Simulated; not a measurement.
# Bands of WSe₂ along high-symmetry lines

A single layer of WSe₂ with a hexagonal cell, 3.3 Å from its lowest to its highest nuclei, with a = 3.270 Å in the plane. The plot shows bands taken from a PBEsol calculation by the program (a plane-wave cutoff of 300 eV and 9 × 9 × 1 k-points). Zero is the top of the valence band.

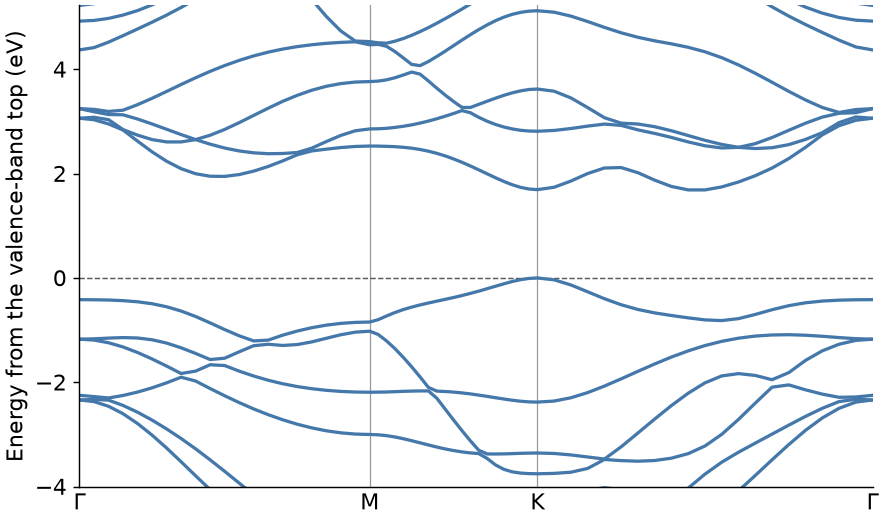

## Read from the plot

1. Where on the path does the valence band peak?
2. Where is the bottom of the conduction band?
3. Is the gap on this path direct, and how large is it?

## Answers

1. At K.
2. Between K and Γ (about 45 % of the way from K). Another minimum, at K, lies only 5 meV higher.
3. It is indirect, but only by 5 meV: 1.69 eV.

Gaps from PBEsol tend to fall short of measured ones, often by a third or more. Spin–orbit coupling is left out.

Cost of the run (SCF, optical response and bands, PBEsol, WSe2, 3 atoms, k-mesh 9×9×1, cutoff 300 eV, dense mesh 21×21×1): 27 s of wall time on 4 threads of Arm Neoverse V2, shared host.
